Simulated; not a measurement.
**Au: single-point calculation (part 1 of 2)**

- system: Au (slab, 15 atoms in the cell)
- method: DFT PBE, scalar-relativistic, plane waves, PAW, no spin polarisation

The structure derives from an entry of the Crystallography Open Database. It belongs to a series of runs on one base structure; here: the film alone at its places in the stack. Figures and captions count atoms from 1; the log counts them from 0 in places.

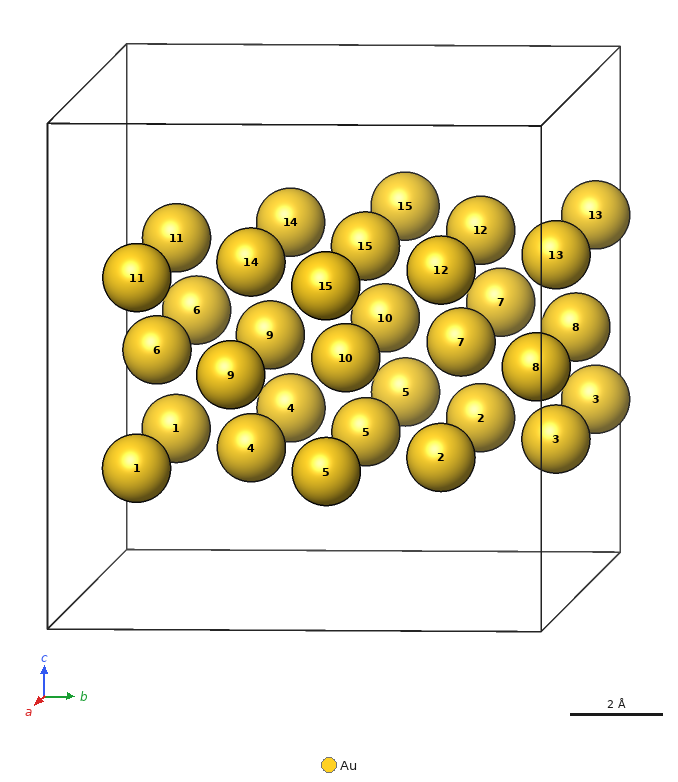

The structure (spheres-only view of the 2 × 1 repeat of the cell, with the vacuum cut short, seen slightly off an axis; atoms are numbered from 1 in the order of the input).

Input:
```yaml
crystal:
  lattice:
    - [4.0626003666, 0.0, 0.0]
    - [-2.0313001833, 10.5549453687, 0.0]
    - [0.0, 0.0, 29.0908557212]
  atoms:
    - { symbol: Au, position: [0.8272335755, 0.1665633761, 0.5924240981] }
    - { symbol: Au, position: [0.6276394632, 0.7672439559, 0.5958208167] }
    - { symbol: Au, position: [0.2191890921, 0.9673977193, 0.5978636642] }
    - { symbol: Au, position: [0.4370244808, 0.3679055986, 0.5966954606] }
    - { symbol: Au, position: [0.0363433273, 0.5677406716, 0.597101647] }
    - { symbol: Au, position: [0.3280970582, 0.1679442567, 0.667997906] }
    - { symbol: Au, position: [0.1270727546, 0.7678400503, 0.6690963646] }
    - { symbol: Au, position: [0.7191931647, 0.9676974674, 0.6684940712] }
    - { symbol: Au, position: [0.9379943586, 0.366194948, 0.6679281131] }
    - { symbol: Au, position: [0.5380391369, 0.5672362229, 0.669181765] }
    - { symbol: Au, position: [0.8283421078, 0.1673978374, 0.7386723374] }
    - { symbol: Au, position: [0.6287129149, 0.7676171218, 0.7395398754] }
    - { symbol: Au, position: [0.2236699772, 0.9680311007, 0.7393635517] }
    - { symbol: Au, position: [0.4356455511, 0.3669892364, 0.7390232777] }
    - { symbol: Au, position: [0.035692622, 0.5667474342, 0.7395200775] }
basis:
  ecutwfc: 420
kpoints:
  mp_grid: { grid: [9, 4, 1] }
hamiltonian:
  xc: pbe
scf:
  occupations: { method: gaussian, width: 0.1 }
output:
  forces: true
  stress: true
  eigenvalues: true
  write_density: true
  write_potential: true
  elf: true
  volumetric_format: npy
efield:
  axis: 3
  dipole_correction: true
  ramp_width: 0.04
```

Machine: 8 threads of Intel Xeon @ 2.50GHz (Skylake/Cascade Lake), 32 GiB of memory available, shared host.

Command:
```bash
dft run input.yaml --threads 8 --pin off --max-ram 20480MiB --backend cpu --events-out ev --progress --plain --runs-dir out
```

Output:
```
Engine: dft, x86_64-unknown-linux-gnu
Pseudopotentials: kind: paw
Pseudopotential: Au, paw, valence charge 19, recommended cutoff 420 eV (normal), Au.paw
Functional definition: PBE
  parameter kappa = 0.804
  parameter beta = 0.06672455060314922
  exchange = pbe_x(kappa = kappa, mu = beta*pi^2/3)
  correlation = pbe_c(beta = beta)
Crystal: 15 atoms, lattice volume = 1247.431 Å³
Basis set: ecut = 420 eV, 24373 PW (Γ), exchange–correlation on 60×144×400 points (8 copies of the dense FFT grid, shifted against one another)
Bands: 171, of which v1, the nominal top of the filled ones, is band 143 counted from 1 (142 counted from 0)
Symmetry: 1 space group operations
Space group: P1 (ITA 1), of the structure as read, at distance tolerance 1.1e-4 Å
k-points: 19 of 36 (time reversal used)
Non-local potential: Au, projectors of the file, l = 0: 3, l = 1: 2, l = 2: 2, l = 3: 1
PAW form: soft (Blöchl's): semilocal exchange-correlation on the pseudo side does not see the compensation charge
PAW one-centre angular grid: Au, 590 points (default); XC on 64 Gauss nodes
Initial density: superposition of atomic densities (neutral atoms: chi_scale 0, normalization atom), corrected by the library's trained network
Initial wavefunctions: pseudopotential atomic-orbital guess
Functional: x = pbe(κ = 0.804, μ = 0.2195149727645171), c = pbe(β = 0.06672455060314922)
SCF iter   1: F=—  HF=-197235.094998 eV  |F-HF|=—  |Δ(HF+E_count)|=         —  Δρ=1.81e-3  dr2=2.70e-1  ethr=1.77e-3  p=0.006 e·Å  D=8.96e-4 V/Å  ΔV_dip=-0.03 eV  dr2_dipole=1.67e-4  V_vac-E_F(+/−)=4.91/4.94 eV  ⟨swp⟩=9.4  Hψ=14966  notcnv=0  defer=97
efield: sawtooth ramp at fractional position 0.1460 (placed from the atoms, in the widest stretch of the axis that holds none; the zero of the levels goes with the place), width 0.0400; the density the first Hamiltonian is built on has a dipole p = 0.006 e·Å; the dipole correction subtracts the counter field D = 8.96e-4 V/Å, which shifts the + side's vacuum level by -0.03 eV against the − side's; the planar-averaged density in the ramp window peaks in size at 8.1e-6 e/Å³
preconditioner: auto → LDOS  [metal: Δε(μ)=0.014 eV  Ē_g=7.936 eV  σ=0.100 eV  W_gap=0.08  n_scr=208 (ndim 8)  ℏωp=13.5 eV  f_vac=0.728  D(μ)=4.88/eV (n_scr^D=16)  β→1.0]
SCF iter   2: F=—  HF=-197235.126847 eV  |F-HF|=—  |Δ(HF+E_count)|=   3.18e-2  Δρ=2.14e-3  dr2=2.18e-1  ethr=9.49e-5  p=0.006 e·Å  D=9.26e-4 V/Å  ΔV_dip=-0.03 eV  dr2_dipole=1.89e-9  V_vac-E_F(+/−)=5.21/5.24 eV  ⟨swp⟩=2.2  Hψ=5854  notcnv=0  defer=388
SCF iter   3: F=—  HF=-197235.088426 eV  |F-HF|=—  |Δ(HF+E_count)|=   3.84e-2  Δρ=5.62e-4  dr2=1.05e-2  ethr=7.65e-5  p=0.007 e·Å  D=9.88e-4 V/Å  ΔV_dip=-0.03 eV  dr2_dipole=4.14e-7  V_vac-E_F(+/−)=5.15/5.18 eV  ⟨swp⟩=2.0  Hψ=4369  notcnv=0  defer=388
SCF iter   4: F=—  HF=-197235.086663 eV  |F-HF|=—  |Δ(HF+E_count)|=   1.76e-3  Δρ=1.74e-4  dr2=4.23e-4  ethr=3.70e-6  p=0.007 e·Å  D=9.98e-4 V/Å  ΔV_dip=-0.03 eV  dr2_dipole=2.29e-7  V_vac-E_F(+/−)=5.15/5.18 eV  ⟨swp⟩=2.2  Hψ=4427  notcnv=0  defer=388
SCF iter   5: F=—  HF=-197235.086660 eV  |F-HF|=—  |Δ(HF+E_count)|=   3.03e-6  Δρ=3.30e-5  dr2=1.92e-5  ethr=1.49e-7  p=0.007 e·Å  D=1.03e-3 V/Å  ΔV_dip=-0.03 eV  dr2_dipole=9.55e-10  V_vac-E_F(+/−)=5.16/5.19 eV  ⟨swp⟩=2.4  Hψ=4980  notcnv=0  defer=388
SCF iter   6: F=—  HF=-197235.086708 eV  |F-HF|=—  |Δ(HF+E_count)|=   4.85e-5  Δρ=9.88e-6  dr2=1.41e-6  ethr=6.73e-9  p=0.007 e·Å  D=1.02e-3 V/Å  ΔV_dip=-0.03 eV  dr2_dipole=1.82e-9  V_vac-E_F(+/−)=5.16/5.19 eV  ⟨swp⟩=2.6  Hψ=4946  notcnv=0  defer=343
SCF iter   7: F=—  HF=-197235.086710 eV  |F-HF|=—  |Δ(HF+E_count)|=   1.72e-6  Δρ=4.70e-6  dr2=5.72e-7  ethr=4.94e-10  p=0.007 e·Å  D=1.03e-3 V/Å  ΔV_dip=-0.03 eV  dr2_dipole=2.36e-9  V_vac-E_F(+/−)=5.16/5.19 eV  ⟨swp⟩=2.1  Hψ=5185  notcnv=0  defer=332
SCF iter   8: F=-197235.086710 eV  HF=-197235.086710 eV  |F-HF|=1.27e-7  |Δ(HF+E_count)|=   8.41e-9  Δρ=1.02e-6  dr2=1.17e-8  ethr=3.51e-11  p=0.007 e·Å  D=1.03e-3 V/Å  ΔV_dip=-0.03 eV  dr2_dipole=3.01e-12  V_vac-E_F(+/−)=5.16/5.19 eV  ⟨swp⟩=29.7  Hψ=33653  notcnv=0
SCF 1 converged in 8 iterations: F = -197235.086710 eV  dr2 = 1.17e-8
  greatest PAW one-centre occupation: 1.000 electrons in one spin orbital (limit 2), on the Au atom at site 9 (counted from 0), in its partial waves of l = 0
```

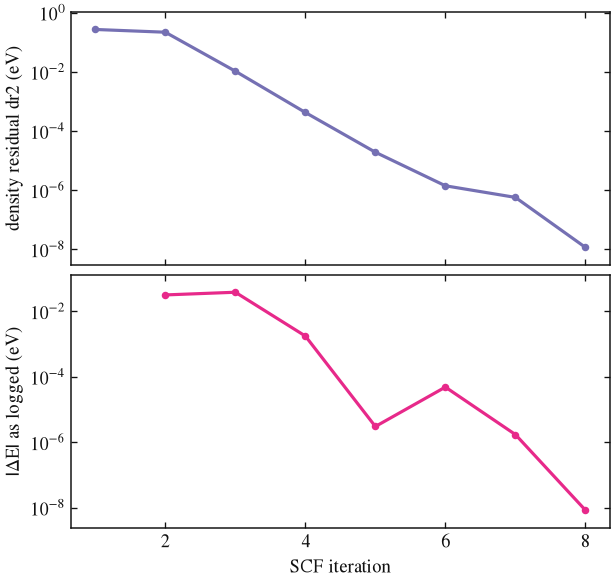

Convergence of the self-consistent field: density residual dr2 and size of the energy change against the SCF iteration. The residual falls at every step.

```
WARN: The output density's exchange-correlation potential varies sharply where the density is thin. Do not read a vacuum level from v_tot or v_xc, or from such a field of the output density. On a cell that repeats whose density bears no net charge and no dipole along the vacuum's axis use v_es (v_loc + v_h of the components); under efield.dipole_correction with no amplitude use v_es + v_field, which holds any external_charges[].barrier, or the levels of the report's work_function block, which leave it out; under a non-zero efield.amplitude the vacuum is tilted and has no level; on a cell that repeats and bears such a dipole with no correction it is tilted too, and efield.dipole_correction with no amplitude gives each side of its ramp a level where efield: is served; in a cell that repeats whose density bears a net charge (total_charge, or a fill off its count) it is curved and has none; of a slab under crystal.periodic whose density bears no net charge use v_es, which has a level on each side, short of where the two are joined; of another it falls or rises all the way out and has none; of a slab beside external_charges read slab_vacuum_level instead, which it has where they leave it neutral. The grid or the basis barely resolves most such structure, and the values can differ between equally converged runs; as a rule a tighter scf.convergence.dr2_threshold does not remove it. Where the density itself ripples (under the LDA too) a higher basis.ecutwfc lessens it. The files hold the spikes' plane waves up to the density's cutoff. Files: v_tot_of_output_density and the like, and their columns of v_z.tsv (output.write_potential); v_xc_of_output_density and the like, and their columns of v_comp_z.tsv (output.write_potential_components). Measured: with its Gaussian average of σ = 0.25 Å subtracted twice, the exchange-correlation potential is over 0.1 eV at 2 of the grid points where the equally averaged density (valence and model cores) is under 1e-3 e/Å³, and 0.114 eV at the most among them, at an averaged density of 1.6e-9 e/Å³. The input density's (outcome.potential() and, of a run that writes arrays, v_tot and v_xc) is over 0.1 eV, so measured, at 1 points of its own thin density, 0.100 eV at the most. See output.write_potential in the manual, Limitations
SCF converged after 8 iterations
Free energy (F): -197235.086710 eV
Harris-Foulkes:  -197235.086710 eV  (|F-HF|=1.27e-7)
Internal energy: -197235.062586 eV  (E = F + TS)
E sigma→0 (E₀):  -197235.074648 eV
Entropy (-TS):   -0.024124 eV (-1.608 meV/atom)
Fermi energy:    0.051705 eV
Dipole field:    D = 0.001026 V/Å  (p = 0.007073 e·Å, saw-weighted, corrected)
Work function:   Φ+ = 5.1613 eV   Φ− = 5.1912 eV
Levels:          The Fermi level and band energies are counted from a zero that moves with the ramp; work functions are not
--- Per-component energies (eV) ---
  E_band       = -8774.832382
  E_kinetic    = 9057.526312
  E_local      = -549714.567593  (includes V_loc(G=0)·N_el)
  E_nonlocal   = 1119.891283
  E_hartree    = 270150.496090
  E_xc         = -3403.715570
  E_vxc        = -4104.995585  (∫ρ·V_xc dr)
  E_paw        = -145606.113434  (= ΣΔE_a)
  E_vpaw       = -5433.707171  (= ΣTr[D̂ρ^β])
  E_aug_tail   = 0.021426  (compensation charges beyond the density's cutoff)
  E_efield     = 0.000004  (sawtooth field / dipole correction)
  E_vefield    = -0.016435  (∫n·V_field dr)
  E_ewald      = 221161.398896
  E_smearing   = -0.024124  (= −TS)
  E_closure    = 0.000000  (closes the sum)
  Σ components = -197235.086710   (vs F -197235.086710, Δ=0.00e0)
--- Forces (eV/Å), atoms counted from 1 ---
  atom   1  Au    -0.00578853     0.03082455     0.38484675
  atom   2  Au    -0.00797646    -0.01855214     0.20437782
  atom   3  Au     0.04799356     0.02379801    -0.05814075
  atom   4  Au    -0.01202462    -0.05824404     0.03468305
  atom   5  Au    -0.01039704     0.02697473     0.08127194
  atom   6  Au     0.01501056    -0.01907273    -0.23541352
  atom   7  Au     0.02742012    -0.03117651    -0.17721746
  atom   8  Au     0.08897253     0.03193601    -0.12450436
  atom   9  Au    -0.07224958    -0.00304650    -0.12087112
  atom  10  Au    -0.06381403     0.01519592    -0.17586432
  atom  11  Au     0.00524800     0.00216406     0.06430466
  atom  12  Au    -0.00617149     0.00107411     0.04409496
  atom  13  Au     0.00509563     0.00231105     0.01813836
  atom  14  Au    -0.00683055    -0.00325354     0.02997008
  atom  15  Au    -0.00448797    -0.00093272     0.03032976
  max |Σ_I F_I| component: 5.85e-6 eV/Å
--- Stress (GPa, compression-positive) ---
       -1.471094       0.019920      -0.004736
        0.019920      -1.671881      -0.001204
       -0.004736      -0.001204      -0.131472
  P = ⅓ Tr σ = -1.0915 GPa (-10.915 kbar)
--- Band table (eV; the first three rows and the last of 19) ---
  k-point 0: bands = ["-105.0474", "-105.0444", "-105.0414", "-105.0397", "-105.0252", "-104.6836", "-104.6780", "-104.6719", "-104.6666", "-104.6624", "-104.6595", "-104.6497", "-104.6451", "-104.6031", "-104.5242", "-56.5495", "-56.5468", "-56.5391", "-56.5317", "-56.5156", "-56.5084", "-56.5033", "-56.4973", "-56.4948", "-56.4902", "-56.4868", "-56.4844", "-56.4793", "-56.4589", "-56.4535", "-56.1895", "-56.1777", "-56.1759", "-56.1696", "-56.1669", "-56.1624", "-56.1503", "-56.1449", "-56.1316", "-56.1292",
      "-56.1283", "-56.1271", "-56.1075", "-56.1052", "-56.0992", "-56.0969", "-56.0909", "-56.0854", "-56.0781", "-56.0738", "-56.0693", "-56.0666", "-56.0650", "-56.0634", "-56.0565", "-56.0486", "-56.0060", "-56.0020", "-55.9916", "-55.9250", "-8.2037", "-6.7459", "-6.6981", "-6.1194", "-5.9569", "-5.7410", "-5.7385", "-5.7217", "-5.4305", "-5.4136", "-5.4034", "-5.3924", "-5.3746", "-5.3555", "-5.1141", "-5.0666", "-5.0357", "-4.9738", "-4.8992", "-4.8883",
      "-4.8466", "-4.6798", "-4.6656", "-4.5989", "-4.5806", "-4.3242", "-4.0761", "-4.0562", "-3.9103", "-3.8944", "-3.8735", "-3.8602", "-3.8336", "-3.8141", "-3.7822", "-3.7071", "-3.6761", "-3.5912", "-3.5638", "-3.5208", "-3.1580", "-3.1484", "-3.1083", "-3.0705", "-3.0261", "-2.9972", "-2.9111", "-2.8742", "-2.7460", "-2.7394", "-2.7272", "-2.7193", "-2.5563", "-2.5194", "-2.5098", "-2.5046", "-2.4899", "-2.3356", "-2.3276", "-2.2711",
      "-2.2669", "-2.1991", "-2.1974", "-2.1908", "-2.1636", "-2.0313", "-2.0127", "-1.9914", "-1.9868", "-1.9070", "-1.7122", "-1.6856", "-1.6836", "-1.6495", "-1.5893", "-1.5648", "-1.5474", "-1.4351", "-1.4230", "-1.3894", "-1.3644", "-0.7974", "0.1784", "0.1932", "1.0080", "1.0165", "1.6361", "2.3134", "2.3325", "4.1604", "4.2184", "4.2725", "4.2803", "4.3875", "4.4094", "4.9295", "5.2050", "5.4007", "6.0314", "6.0802",
      "6.0947", "6.4019", "6.6311", "6.6332", "6.6947", "6.6981", "6.9877", "7.0006", "7.4359", "7.4401", "7.4450"]
```

Time and hardware: the PBE single point behind this (15 atoms in its input) needed 83 s of wall time on 8 threads of Intel Xeon Platinum 8259CL (Skylake/Cascade Lake). The machine was shared, so the time is rough. The program was a development build.
